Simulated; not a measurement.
# Band structure of YAlGe, by element

YAlGe in the orthorhombic space group Cmcm, with a = 4.050 Å, b = 10.440 Å and c = 5.765 Å. Computed with r²SCAN (a plane-wave cutoff of 500 eV and 10 × 10 × 8 k-points). The size of the dots shows how much of each state lies on each element, as shares of the weight projected on atoms.

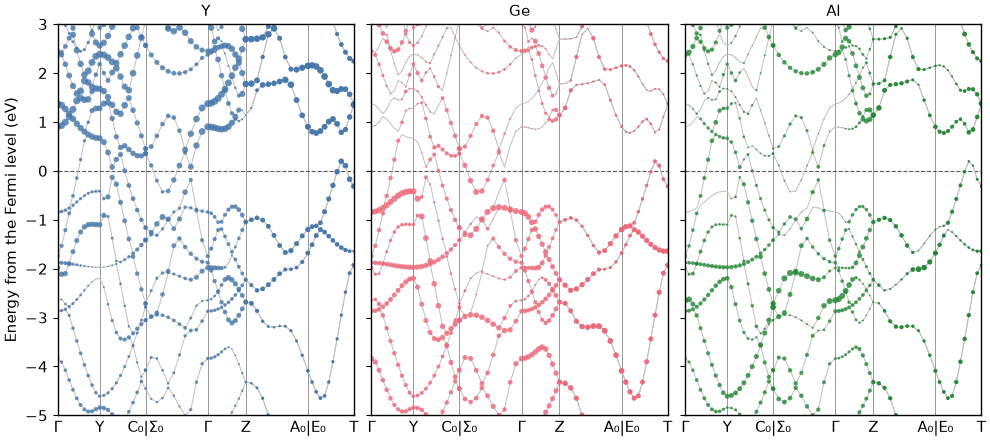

Within 0.3 eV of the Fermi level the states on these lines have 52 % of their weight on Y, 29 % on Ge and 18 % on Al. Spin–orbit coupling isn't included.

Measured cost: 25 s on 4 threads of Intel Xeon Platinum 8488C (Sapphire Rapids), shared host (SCF, bands and DOS, r2SCAN, YAlGe, 6 atoms, k-mesh 10×10×8, cutoff 500 eV, dense mesh 14×14×10).
